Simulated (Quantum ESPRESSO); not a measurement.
# Band structure of MoS₂

MoS₂ in the trigonal space group R3m, with a = 3.160 Å and c = 18.450 Å. These bands were taken from a PBEsol calculation by Quantum ESPRESSO (a plane-wave cutoff of 544 eV and 10 × 10 × 10 k-points). Dots are the computed points. Zero is the top of the valence band.

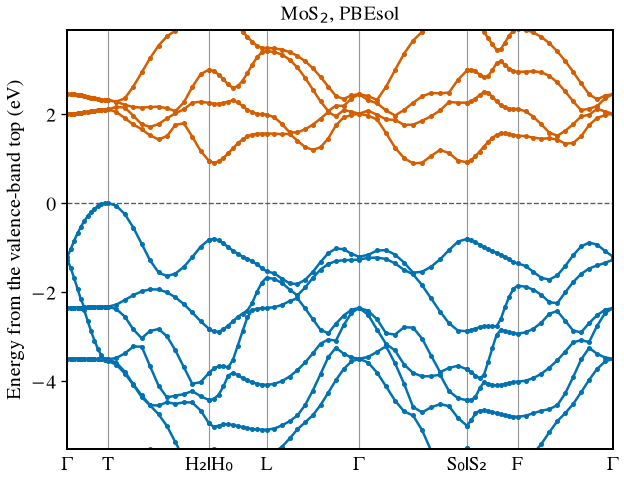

**Where on the path is the highest filled state?** At T.

**Where is the bottom of the conduction band?** Between S₀ and Γ (about 50 % of the way from S₀).

**Is the gap on this path direct, and how large is it?** Indirect, 0.89 eV; the smallest vertical gap is 1.71 eV.

PBEsol as a rule gives too small a gap, so the measured one is probably larger. Spin–orbit coupling isn't included.

Wall times in the study that this comes from, which may hold more runs than are used here (Quantum ESPRESSO's pw.x, PBEsol, MoS2, 3 atoms, cutoff 544.2 eV), all on 4 MPI ranks of Arm Neoverse V2, shared host:

| run | k-mesh | wall time |
| --- | --- | --- |
| SCF | 10×10×10 | 48 s |
| bands at fixed density | – | 35 s |

Each time is that of one step. Some steps read the files of earlier runs, which need not all be listed here.

[This study's Quantum ESPRESSO runs used version 7.5.]
